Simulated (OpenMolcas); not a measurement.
# Multiconfigurational calculation, with input and output: Mn⁴⁺

- system: Mn⁴⁺, among 5 point charges of −2.5 e at 1.78 Å, trigonal bipyramid (D3h), axial distortion 0.9, whose field is part of the energies.
- method: state-averaged SS-CASPT2, IPEA shift 0.25, imaginary shift 0.1 hartree, closed shells 3s 3p correlated, active space 3 electrons in the shell 3d, basis ANO-RCC-VDZP, DKH2 scalar Hamiltonian, spin-orbit coupling by RASSI with atomic mean-field integrals (OpenMolcas)

The input:
```
&GATEWAY
Coord
1

Mn 0.0 0.0 0.0
Basis=ANO-RCC-VDZP
Group=NoSym
NoMove
AngMom=0.0 0.0 0.0
AMFI
XField
5 Angstrom 0
1.780000 0.000000 0.000000 -2.500000
-0.890000 1.541525 0.000000 -2.500000
-0.890000 -1.541525 0.000000 -2.500000
0.000000 0.000000 1.602000 -2.500000
0.000000 0.000000 -1.602000 -2.500000
&SEWARD
&RASSCF
FileOrb=start.orb
Symmetry=1
Spin=4
nActEl=3 0 0
Inactive=9
Ras2=5
CIRoot=10 10 1
SDav=10
CIMx=300
Iter=120 100
PrWF=0.3
OrbListing=Nothing
MaxOrb=0
>>> COPY $Project.JobIph JOB001
&RASSCF
FileOrb=start.orb
Symmetry=1
Spin=2
nActEl=3 0 0
Inactive=9
Ras2=5
CIRoot=40 40 1
SDav=40
CIMx=300
Iter=120 100
PrWF=0.3
OrbListing=Nothing
MaxOrb=0
>>> COPY $Project.JobIph JOB002
&RASSI
NrOfJobIphs=2 10 40
1 2 3 4 5 6 7 8 9 10
1 2 3 4 5 6 7 8 9 10 11 12 13 14 15 16 17 18 19 20 21 22 23 24 25 26 27
28 29 30 31 32 33 34 35 36 37 38 39 40
IphNames
JOB001
JOB002
EJob
SpinOrbit
DIPRint=1.0
SOCoupling=1000.0
Subsets=2
Property=9
'ANGMOM' 1 'ANGMOM' 2 'ANGMOM' 3 'MLTPL  1' 1 'MLTPL  1' 2 'MLTPL  1' 3
'AMFI' 1 'AMFI' 2 'AMFI' 3
SOProperty=3
'ANGMOM' 1 'ANGMOM' 2 'ANGMOM' 3
>>> COPY JOB001 $Project.JobIph
&CASPT2
Multistate=10 1 2 3 4 5 6 7 8 9 10
NoMult
Frozen=5
IPEA=0.25
Imaginary=0.1
MaxIter=60
WThr=0.0 0.3 0.05
PrWF=0.5
NoMix
>>> COPY JOB002 $Project.JobIph
&CASPT2
Multistate=40 1 2 3 4 5 6 7 8 9 10 11 12 13 14 15 16 17 18 19 20 21 22
23 24 25 26 27 28 29 30 31 32 33 34 35 36 37 38 39 40
NoMult
Frozen=5
IPEA=0.25
Imaginary=0.1
MaxIter=60
WThr=0.0 0.3 0.05
PrWF=0.5
NoMix
```

The file start.orb holds starting orbitals from an earlier step. A driver script formed the levels outside the program, from RASSI's spin-orbit matrix and the CASPT2 energies (for multi-state variants, the effective Hamiltonian), averaged over the components of each term or state. The log and the time are those of the CASPT2 step.

Launched with:
```bash
OMP_NUM_THREADS=1 MOLCAS_MEM=1689 MOLCAS_PROJECT=a pymolcas a.inp > a.log  # once for each step of the input, in one work folder
```

Output (extracts):
```
--- CASPT2 ---
Orbital specifications:
      -----------------------

      Symmetry species                           1
                                                 a
      Frozen orbitals                            5
      Inactive orbitals                          4
      Active orbitals                            5
      Secondary orbitals                        20
      Deleted orbitals                           0
      Number of basis functions                 34
Type of calculation                        SS-CASPT2
      Fock operator                              state-specific
      IPEA shift                                 0.25
      Real shift                                 0.00
      Imaginary shift                            0.10
      The input orbitals will be transformed to quasi-canonical
Reference energy:       -1169.1084278124
      E2 (Non-variational):      -0.2301647447
      Shift correction:          -0.0000564300
      E2 (Variational):          -0.2302211747
      Total energy:           -1169.3386489871
      Residual norm:              0.0000003718
      Reference weight:           0.96700
      Contributions to the CASPT2 correlation energy
      Active & Virtual Only:         -0.0123385495
      One Inactive Excited:          -0.1007545383
      Two Inactive Excited:          -0.1170716569
Reference energy:       -1169.1084278081
      E2 (Non-variational):      -0.2295175755
      Shift correction:          -0.0000555000
      E2 (Variational):          -0.2295730755
      Total energy:           -1169.3380008836
      Residual norm:              0.0000003245
      Reference weight:           0.96723
      Contributions to the CASPT2 correlation energy
      Active & Virtual Only:         -0.0121872238
      One Inactive Excited:          -0.1002827955
      Two Inactive Excited:          -0.1170475561
::    CASPT2 Root  1     Total energy:  -1169.33864899
::    CASPT2 Root  2     Total energy:  -1169.33800088
::    CASPT2 Root  3     Total energy:  -1169.33626222
::    CASPT2 Root  4     Total energy:  -1169.33626262
::    CASPT2 Root  5     Total energy:  -1169.31401075
::    CASPT2 Root  6     Total energy:  -1169.30069601
::    CASPT2 Root  7     Total energy:  -1169.30068930
::    CASPT2 Root  8     Total energy:  -1169.24875362
::    CASPT2 Root  9     Total energy:  -1169.24875425
::    CASPT2 Root 10     Total energy:  -1169.20518289
--- CASPT2 ---
Orbital specifications:
      -----------------------

      Symmetry species                           1
                                                 a
      Frozen orbitals                            5
      Inactive orbitals                          4
      Active orbitals                            5
      Secondary orbitals                        20
      Deleted orbitals                           0
      Number of basis functions                 34
Type of calculation                        SS-CASPT2
      Fock operator                              state-specific
      IPEA shift                                 0.25
      Real shift                                 0.00
      Imaginary shift                            0.10
      The input orbitals will be transformed to quasi-canonical
Reference energy:       -1169.0118864511
      E2 (Non-variational):      -0.2415547223
      Shift correction:          -0.0000813440
      E2 (Variational):          -0.2416360664
      Total energy:           -1169.2535225174
      Residual norm:              0.0000000832
      Reference weight:           0.96324
      Contributions to the CASPT2 correlation energy
      Active & Virtual Only:         -0.0150906659
      One Inactive Excited:          -0.1068889207
      Two Inactive Excited:          -0.1195751357
Reference energy:       -1169.0118864510
      E2 (Non-variational):      -0.2416095319
      Shift correction:          -0.0000811018
      E2 (Variational):          -0.2416906337
      Total energy:           -1169.2535770847
      Residual norm:              0.0000000834
      Reference weight:           0.96323
      Contributions to the CASPT2 correlation energy
      Active & Virtual Only:         -0.0150592686
      One Inactive Excited:          -0.1069224877
      Two Inactive Excited:          -0.1196277756
::    CASPT2 Root  1     Total energy:  -1169.25352252
::    CASPT2 Root  2     Total energy:  -1169.25357708
::    CASPT2 Root  3     Total energy:  -1169.25030671
::    CASPT2 Root  4     Total energy:  -1169.25031264
::    CASPT2 Root  5     Total energy:  -1169.24461250
::    CASPT2 Root  6     Total energy:  -1169.24461291
::    CASPT2 Root  7     Total energy:  -1169.24923240
::    CASPT2 Root  8     Total energy:  -1169.24915250
::    CASPT2 Root  9     Total energy:  -1169.24664534
::    CASPT2 Root 10     Total energy:  -1169.24664530
::    CASPT2 Root 11     Total energy:  -1169.24010327
::    CASPT2 Root 12     Total energy:  -1169.23681619
::    CASPT2 Root 13     Total energy:  -1169.23681426
::    CASPT2 Root 14     Total energy:  -1169.22981750
::    CASPT2 Root 15     Total energy:  -1169.20889600
::    CASPT2 Root 16     Total energy:  -1169.20914081
::    CASPT2 Root 17     Total energy:  -1169.21872971
::    CASPT2 Root 18     Total energy:  -1169.21876087
::    CASPT2 Root 19     Total energy:  -1169.21407934
::    CASPT2 Root 20     Total energy:  -1169.19687495
::    CASPT2 Root 21     Total energy:  -1169.19687729
::    CASPT2 Root 22     Total energy:  -1169.19005885
::    CASPT2 Root 23     Total energy:  -1169.19003710
::    CASPT2 Root 24     Total energy:  -1169.18854538
::    CASPT2 Root 25     Total energy:  -1169.17946634
::    CASPT2 Root 26     Total energy:  -1169.17946603
::    CASPT2 Root 27     Total energy:  -1169.16220896
::    CASPT2 Root 28     Total energy:  -1169.16212366
::    CASPT2 Root 29     Total energy:  -1169.13189566
::    CASPT2 Root 30     Total energy:  -1169.13171827
```

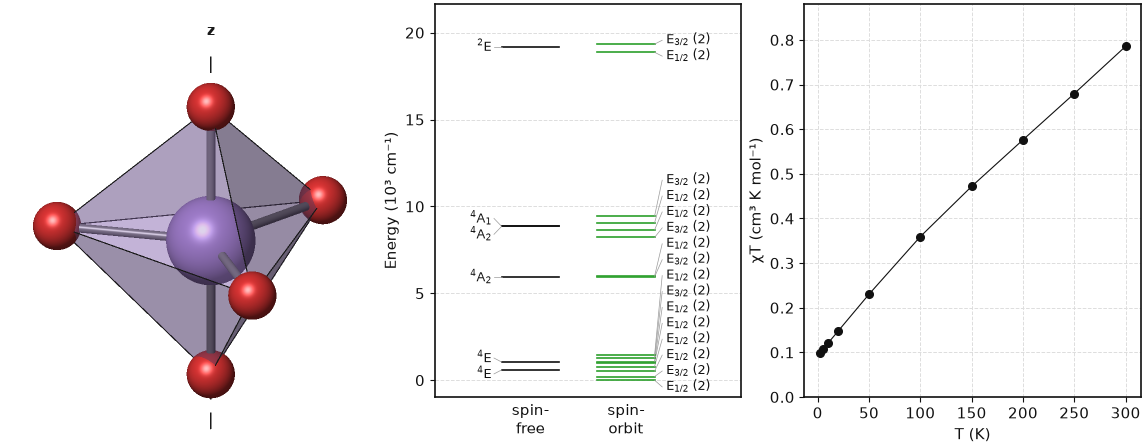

Mn⁴⁺ (3d³) among 5 point charges of −2.5 e at 1.78 Å, arranged as: trigonal bipyramid (D3h), axial distortion 0.9, with its levels and susceptibility. Labels give the representation in O, Td, D4 or D3 as the site allows (double group for half-integer spin) where it could be assigned and, in brackets, the degeneracy; spin-free states, where drawn, share the zero of the spin-orbit levels. Powder susceptibility by Van Vleck's formula. The ground level is E₁/₂, a Kramers doublet, 100 % from states of spin multiplicity 4. Its principal g values are 0.14, 0.14 and 1.71, easy-axis. The next level lies at 208 cm⁻¹ (E₃/₂). The lowest spin-free state is ⁴E, from the free-ion F term; of the same spin there follow at 453 cm⁻¹ (⁴E), 5,340 cm⁻¹ (⁴A₂) and 8,260 cm⁻¹ (⁴A₂) above it. χT is 0.0985 cm³ K mol⁻¹ at 2 K and 0.786 at 300 K, an effective moment of 2.51 μB.

Summary:

- outcome: converged
- energy of the lowest spin-free term: −1169.33832 hartree
- energy of the lowest spin-orbit level: −1169.34102 hartree
- CASPT2 correlation energy: −0.2299 hartree
- largest spread among components of a term: 142.2 cm⁻¹
- lowest reference weight: 0.958
- hardware: 1 CPU thread, shared host
- wall time: 2.9 s

Remarks:

The components of ⁴E, which symmetry makes degenerate, are split by 142 cm⁻¹ in CASPT2, and those of 1 more by over 50 cm⁻¹. This is an artefact; the levels of such states rest on averages and are uncertain by about as much. Caveats: point charges lack covalency, field too small at true ligand charges.
